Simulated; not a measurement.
## Y (P6_3/mmc, 2 atoms in the cell): mode 6 B1g against volume, fitted and tested on a withheld row

System: Y (P6_3/mmc, 2 atoms in the cell), 2 Y in the cell. From the study “Phonons of Y (P6_3/mmc, 2 atoms in the cell) against volume”.

Method: DFT PBEsol, scalar-relativistic, plane waves, PAW; PAW set soft_1. Settings shared by all rows: cutoff 420 eV, 15×15×8 k-mesh. These are harmonic frequencies at zero temperature: anharmonic shifts, linewidths and thermal expansion are left out. The PAW files were made for PBE; the program adapts parts of them to the functional of the run, but their partial waves stay those of PBE, an approximation that was not tested in this session. Only the zone centre was solved, so an instability at another wavevector cannot show here.

Each mode is tracked from rest by its pattern, and modes that stay within 0.3 cm⁻¹ of each other stand once; shape and atoms are relaxed in each cell where symmetry leaves them free; all runs use 15×15×8 k points and Methfessel-Paxton smearing of 0.2 eV.

Results; the value marked ? is withheld:

```
volume (Å³/atom)  mode 6 B1g (cm⁻¹)
          28.169             167.96
          28.795                  ?
          29.421             163.57
          30.047             160.83
          30.673             157.81
          30.986             156.10
          31.299             154.24
          31.925             150.67
          32.551             146.94
          33.177             143.05
```

What mode 6 B1g should the row at volume = 28.795 Å³/atom hold? Fit a suitable law to the other rows.

**Law.** A mode obeys ln ω = const − γ ln V where its Grüneisen parameter γ is constant; over this range γ drifts, so a cubic in u = ln(V/30.986) is fitted. In symbols, ln ω = c0 + c1 u + c2 u² + c3 u³, with mode 6 B1g in cm⁻¹.

**Fit.** Least squares on 9 rows gives c0 = 5.05014, c1 = -1.0769, c2 = -3.0199 and c3 = 2.0017.

| volume (Å³/atom) | ln ω | computed | fit | computed − fit |
| --- | --- | --- | --- | --- |
| 28.169 | 5.1237 | 167.96 | 167.941 | 0.019 |
| 29.421 | 5.0972 | 163.57 | 163.623 | -0.053 |
| 30.047 | 5.0803 | 160.83 | 160.832 | -0.002 |
| 30.673 | 5.0614 | 157.81 | 157.710 | 0.100 |
| 30.986 | 5.0505 | 156.10 | 156.044 | 0.056 |
| 31.299 | 5.0385 | 154.24 | 154.318 | -0.078 |
| 31.925 | 5.0151 | 150.67 | 150.709 | -0.039 |
| 32.551 | 4.9900 | 146.94 | 146.934 | 0.006 |
| 33.177 | 4.9632 | 143.05 | 143.037 | 0.013 |

At u = 0 the slope gives γ = −c1 = 1.08, and γ changes by −2 c2 = 6.04 per unit of ln V.

**Prediction.** At volume = 28.795 Å³/atom, the fit gives ln ω = 5.1121, so the law predicts 166.016 cm⁻¹. The computed value is 165.94 cm⁻¹, 0.076 below the prediction (under 0.1 % of it). The row lies between fitted rows, so this is an interpolation.

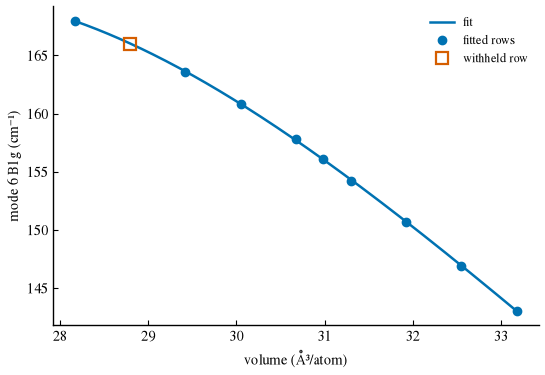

The rows, the fitted law and the withheld row.

Wall times in the study that this comes from, which may hold more runs than are used here (PBEsol, Y, 2 atoms, k-mesh 15×15×8, cutoff 420 eV), all on 4 threads of Intel Xeon Platinum 8581C at 2.30GHz (Emerald Rapids), shared host:

| run | runs | wall time |
| --- | --- | --- |
| cell relaxation | 11 | 2.2 to 4.2 s each |
| DFPT phonons | 10 | 10 to 13 s each |

[Logs are printed without paths, hosts, clocks, repeated set-up lines and the standing remarks that a program may print on its own settings, such as how far it seeks lower states.]

[Hosts, paths, dates, database ids (printed as entryN), source tags and the programs' standing remarks are cut or masked in the printed files.]
